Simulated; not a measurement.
Geometry relaxation, with input and output: CH$_{4}$AlBrCl$_{2}$ (part 1 of 2)

System: CH$_{4}$AlBrCl$_{2}$.
Method: RKS PBE0-D4/def2-TZVP.

The geometry is a transition state displaced along its imaginary mode. The reaction was set up to form Al1–Br6 and Cl2–H5 and to break Al1–Cl2 and H5–Br6 (atoms counted from 1 in the order of the input); sticks are drawn by distance alone. Figures and captions count atoms from 1; the log counts them from 0 in places.

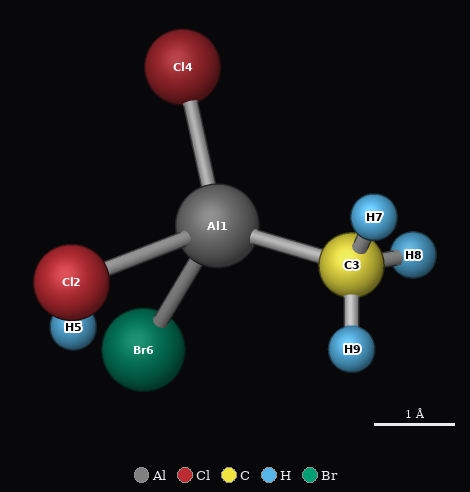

The structure as given in the input (ball-and-stick view, seen at a tilt; atoms are numbered from 1 in the order of the input). Sticks mark near contacts. Bond lengths as drawn: Al–Br 2.34 Å, Al–C 1.94 Å, Al–Cl 2.11 to 2.41 Å, Cl–H 1.21 Å and C–H 1.09 Å.

## Input
```yaml
crystal:
  periodic: [false, false, false]
  atoms:
    - {symbol: Al, position_ang: [-0.253484, 0.226630, 0.553366]}
    - {symbol: Cl, position_ang: [2.020421, -0.150156, 1.265139]}
    - {symbol: C, position_ang: [-0.334055, 0.252804, -1.383639]}
    - {symbol: Cl, position_ang: [-0.955625, 1.835584, 1.723890]}
    - {symbol: H, position_ang: [1.272750, -1.044485, 1.578081]}
    - {symbol: Br, position_ang: [-0.592477, -1.845943, 1.575472]}
    - {symbol: H, position_ang: [0.074049, 1.152186, -1.846672]}
    - {symbol: H, position_ang: [-1.393104, 0.194184, -1.653634]}
    - {symbol: H, position_ang: [0.161525, -0.620803, -1.812004]}
basis:
  gaussian: {orbitals: def2-TZVP}
hamiltonian: {xc: pbe0, dispersion: d4}
relax: {f_tol: 0.005, max_steps: 200}
```

Run on 8 threads of Arm Neoverse V1, 23 GiB of memory available, shared host.

Run as:
```bash
dft run in.yaml --threads 8 --pin off --events-out ev --progress --plain --max-ram 19148MiB
```

## What the program printed
```
Functional definition: PBE0
  name "PBE0"
  cite "Adamo & Barone, J. Chem. Phys. 110, 6158 (1999) doi:10.1063/1.478522"
  cite "Perdew, Burke & Ernzerhof, Phys. Rev. Lett. 77, 3865 (1996) doi:10.1103/PhysRevLett.77.3865"
  parent pbe
  parameter a = 0.25
  parameter kappa = 0.804
  parameter beta = 0.06672455060314922
  exchange = (1 - a)*pbe_x(kappa = kappa, mu = beta*pi^2/3) + a*exact_x
  correlation = pbe_c(beta = beta)
1584 factors; their error is unknown
mean field evaluation 1: about -102768.7267 eV, gradient 5.3e1 eV
mean field evaluation 2: about -102765.7558 eV, gradient 5.8e1 eV
mean field evaluation 4: about -102775.0638 eV, gradient 2.6e0 eV
mean field evaluation 8: about -102775.0786 eV, gradient 4.3e-2 eV
mean field evaluation 16: about -102775.5921 eV, gradient 1.3e-4 eV
mean field -102775.59209929 eV, -3776.9333458506 hartree, gradient 1.4e-5 eV, S^2 0.000000; 0 other end points of the search recorded, 0 dependent functions left out
the calculation of the forces begins
reference -102775.59213122 eV, -3776.9333470240 hartree; 46, 46 occupied and 168, 168 virtual orbitals, 1584 factors
relax step   1: F+E_penalty+E_count = -102775.83464078 eV  Δ(F+E_penalty+E_count) = +0.000e0 eV  max|allowed force component| = 3.627e0 eV/Å  Δτ_max = 0.0000 Å  (28 SCF iters, accepted)
these checks for a lower state are left out or cut short: starts, cluster_reference, orbital_swaps, neighbouring_geometries, increment
1584 factors; their error is unknown
mean field -102775.97586509 eV, -3776.9474489836 hartree, gradient 1.6e-5 eV, S^2 0.000000; 0 other end points of the search recorded, 0 dependent functions left out
the calculation of the forces begins
reference -102775.97589711 eV, -3776.9474501602 hartree; 46, 46 occupied and 168, 168 virtual orbitals, 1584 factors
relax step   2: F+E_penalty+E_count = -102776.21575711 eV  Δ(F+E_penalty+E_count) = -3.811e-1 eV  max|allowed force component| = 5.921e-1 eV/Å  Δτ_max = 0.1942 Å  (30 SCF iters, accepted)
these checks for a lower state are left out or cut short: starts, cluster_reference, orbital_swaps, neighbouring_geometries, increment
1584 factors; their error is unknown
mean field evaluation 32: about -102775.9772 eV, gradient 6.1e-6 eV
mean field -102775.97717309 eV, -3776.9474970517 hartree, gradient 6.1e-6 eV, S^2 0.000000; 0 other end points of the search recorded, 0 dependent functions left out
the calculation of the forces begins
reference -102775.97720522 eV, -3776.9474982322 hartree; 46, 46 occupied and 168, 168 virtual orbitals, 1584 factors
relax step   3: F+E_penalty+E_count = -102776.21685211 eV  Δ(F+E_penalty+E_count) = -1.095e-3 eV  max|allowed force component| = 8.077e-1 eV/Å  Δτ_max = 0.1947 Å  (30 SCF iters, accepted)
these checks for a lower state are left out or cut short: starts, cluster_reference, orbital_swaps, neighbouring_geometries, increment
1584 factors; their error is unknown
mean field -102775.95228971 eV, -3776.9465826043 hartree, gradient 1.4e-5 eV, S^2 0.000000; 0 other end points of the search recorded, 0 dependent functions left out
the calculation of the forces begins
reference -102775.95232192 eV, -3776.9465837881 hartree; 46, 46 occupied and 168, 168 virtual orbitals, 1584 factors
relax step   4: F+E_penalty+E_count = -102776.18976624 eV  Δ(F+E_penalty+E_count) = +2.709e-2 eV  max|allowed force component| = 6.946e-1 eV/Å  Δτ_max = 0.2000 Å  (35 SCF iters, rejected (line search))
these checks for a lower state are left out or cut short: starts, cluster_reference, orbital_swaps, neighbouring_geometries, increment
1584 factors; their error is unknown
mean field -102776.01482427 eV, -3776.9488807070 hartree, gradient 1.8e-5 eV, S^2 0.000000; 0 other end points of the search recorded, 0 dependent functions left out
the calculation of the forces begins
reference -102776.01485639 eV, -3776.9488818875 hartree; 46, 46 occupied and 168, 168 virtual orbitals, 1584 factors
relax step   5: F+E_penalty+E_count = -102776.25344395 eV  Δ(F+E_penalty+E_count) = -3.659e-2 eV  max|allowed force component| = 3.887e-1 eV/Å  Δτ_max = 0.0847 Å  (30 SCF iters, accepted)
these checks for a lower state are left out or cut short: starts, cluster_reference, orbital_swaps, neighbouring_geometries, increment
1584 factors; their error is unknown
mean field -102776.02097379 eV, -3776.9491066976 hartree, gradient 1.4e-5 eV, S^2 0.000000; 0 other end points of the search recorded, 0 dependent functions left out
the calculation of the forces begins
reference -102776.02100593 eV, -3776.9491078789 hartree; 46, 46 occupied and 168, 168 virtual orbitals, 1584 factors
relax step   6: F+E_penalty+E_count = -102776.25902706 eV  Δ(F+E_penalty+E_count) = -5.583e-3 eV  max|allowed force component| = 7.139e-2 eV/Å  Δτ_max = 0.0379 Å  (30 SCF iters, accepted)
these checks for a lower state are left out or cut short: starts, cluster_reference, orbital_swaps, neighbouring_geometries, increment
1584 factors; their error is unknown
mean field -102776.02337912 eV, -3776.9491950920 hartree, gradient 1.4e-5 eV, S^2 0.000000; 0 other end points of the search recorded, 0 dependent functions left out
the calculation of the forces begins
reference -102776.02341132 eV, -3776.9491962751 hartree; 46, 46 occupied and 168, 168 virtual orbitals, 1584 factors
relax step   7: F+E_penalty+E_count = -102776.26118334 eV  Δ(F+E_penalty+E_count) = -2.156e-3 eV  max|allowed force component| = 5.847e-2 eV/Å  Δτ_max = 0.0459 Å  (31 SCF iters, accepted)
these checks for a lower state are left out or cut short: starts, cluster_reference, orbital_swaps, neighbouring_geometries, increment
1584 factors; their error is unknown
mean field evaluation 64: about -102776.0249 eV, gradient 4.4e-1 eV
mean field -102776.02510874 eV, -3776.9492586544 hartree, gradient 1.4e-5 eV, S^2 0.000000; 0 other end points of the search recorded, 0 dependent functions left out
the calculation of the forces begins
reference -102776.02514104 eV, -3776.9492598412 hartree; 46, 46 occupied and 168, 168 virtual orbitals, 1584 factors
relax step   8: F+E_penalty+E_count = -102776.26267135 eV  Δ(F+E_penalty+E_count) = -1.488e-3 eV  max|allowed force component| = 9.163e-2 eV/Å  Δτ_max = 0.0741 Å  (29 SCF iters, accepted)
these checks for a lower state are left out or cut short: starts, cluster_reference, orbital_swaps, neighbouring_geometries, increment
1584 factors; their error is unknown
mean field -102776.02529677 eV, -3776.9492655642 hartree, gradient 1.4e-5 eV, S^2 0.000000; 0 other end points of the search recorded, 0 dependent functions left out
the calculation of the forces begins
reference -102776.02532905 eV, -3776.9492667507 hartree; 46, 46 occupied and 168, 168 virtual orbitals, 1584 factors
relax step   9: F+E_penalty+E_count = -102776.26295383 eV  Δ(F+E_penalty+E_count) = -2.825e-4 eV  max|allowed force component| = 1.863e-2 eV/Å  Δτ_max = 0.0056 Å  (31 SCF iters, accepted)
these checks for a lower state are left out or cut short: starts, cluster_reference, orbital_swaps, neighbouring_geometries, increment
1584 factors; their error is unknown
mean field -102776.02536453 eV, -3776.9492680544 hartree, gradient 1.4e-5 eV, S^2 0.000000; 0 other end points of the search recorded, 0 dependent functions left out
the calculation of the forces begins
reference -102776.02539682 eV, -3776.9492692412 hartree; 46, 46 occupied and 168, 168 virtual orbitals, 1584 factors
relax step  10: F+E_penalty+E_count = -102776.26303388 eV  Δ(F+E_penalty+E_count) = -8.005e-5 eV  max|allowed force component| = 9.940e-3 eV/Å  Δτ_max = 0.0102 Å  (31 SCF iters, accepted)
these checks for a lower state are left out or cut short: starts, cluster_reference, orbital_swaps, neighbouring_geometries, increment
1584 factors; their error is unknown
mean field -102776.02540874 eV, -3776.9492696791 hartree, gradient 1.4e-5 eV, S^2 0.000000; 0 other end points of the search recorded, 0 dependent functions left out
the calculation of the forces begins
reference -102776.02544104 eV, -3776.9492708660 hartree; 46, 46 occupied and 168, 168 virtual orbitals, 1584 factors
relax step  11: F+E_penalty+E_count = -102776.26307594 eV  Δ(F+E_penalty+E_count) = -4.206e-5 eV  max|allowed force component| = 4.204e-3 eV/Å  Δτ_max = 0.0105 Å  (31 SCF iters, accepted)
1584 factors; their error is unknown
mean field evaluation 96: about -102776.0254 eV, gradient 1.4e-5 eV
```

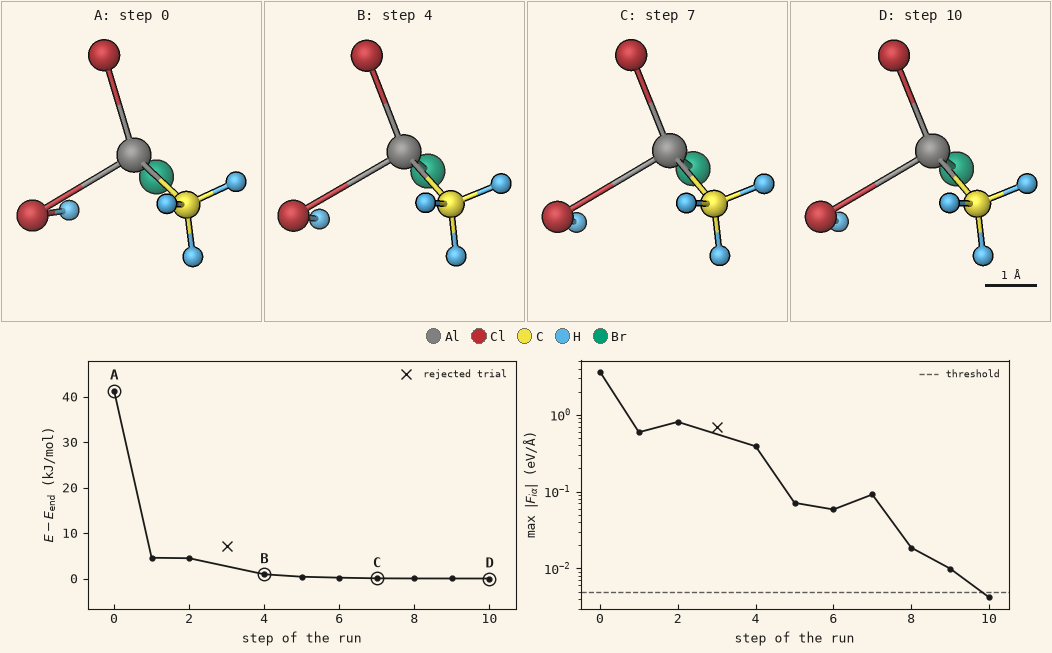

Frames of the relaxation (ball-and-stick view, seen at a tilt) above the curves, on which the letters mark them (the first geometry is step 0 here and step 1 in the log).

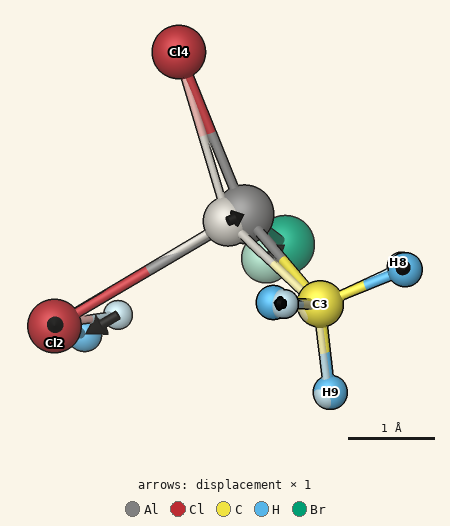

Start (faint) and end (solid) with the displacements as black arrows, at true length (ball-and-stick view, seen at a tilt). The two geometries are laid on each other by the best rigid fit. The largest move after the best rigid fit is that of H5, 0.47 Å. Largest moves by element: H 0.47 Å, Br 0.28 Å, Al 0.22 Å, Cl 0.19 Å, C 0.05 Å. Among the contacts that change: Al1–Cl2 2.412 → 2.601 Å, Cl2–H5 1.207 → 1.293 Å, Al1–Br6 2.336 → 2.297 Å, Al1–C3 1.939 → 1.932 Å. Among the angles that change: Al1–Cl2–H5 66.9° → 83.6°, Cl2–Al1–C3 109.6° → 100.5°, Cl2–Al1–Br6 82.5° → 90.9°. After 10 geometry steps the energy has fallen by 41.3 kJ/mol. Largest force component: 3.6 eV/Å at the start, 0.0042 eV/Å at the end. The line search rejected the trial step at point 3 (counted from 0) and went back. (Atoms are counted from 1 in the order of the input.)

Time and hardware: the PBE0-D4/def2-TZVP run behind this (9 atoms in its input) took 41 s (wall time) on 8 threads of Arm Neoverse V1. The machine was shared with other jobs. The program was a development build.
